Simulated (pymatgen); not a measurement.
# The Debye–Waller factor in a powder pattern: MnB

MnB, orthorhombic, space group Pnma (No. 62), a = 5.563 Å, b = 2.977 Å and c = 4.147 Å. The lines were computed for Cu Kα radiation (1.5418 Å) by kinematic theory, once with the atoms at rest and then with B factors that average 1.88 Å², 3.75 Å² and 7.50 Å². Each pattern is scaled to its strongest line; the right panel compares each line with its height for atoms at rest, relative to the line at the lowest angle.

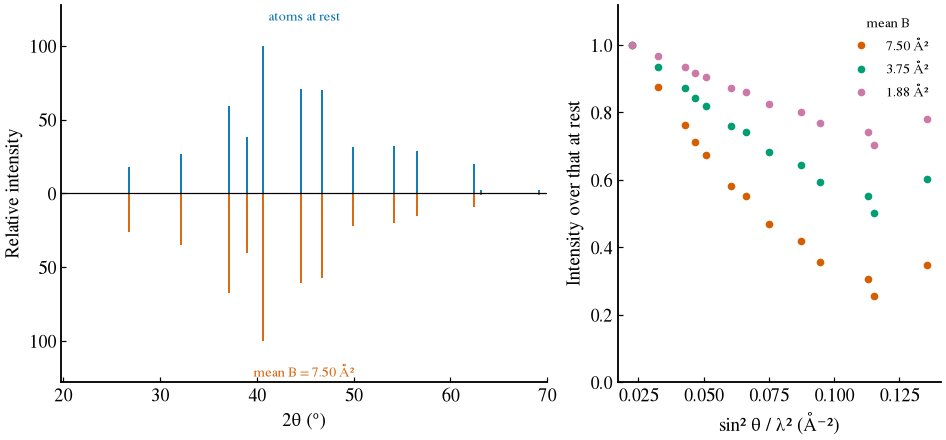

Thermal motion leaves every line where it is and weakens it by exp(−2B sin² θ/λ²), the more the higher the angle. (121) at 69.15°, the line at the highest angle that all runs share, keeps 35 % of its intensity when B averages 7.50 Å², measured against (101) at 26.81°. The formula with that mean B gives 18 %. The difference comes from the atoms' unlike B factors, which weigh differently in each line.

What the underlying runs cost (pymatgen, X-ray powder pattern, MnB): 4 runs, 1.3 s each, on 1 thread of Arm Neoverse V2, shared host.
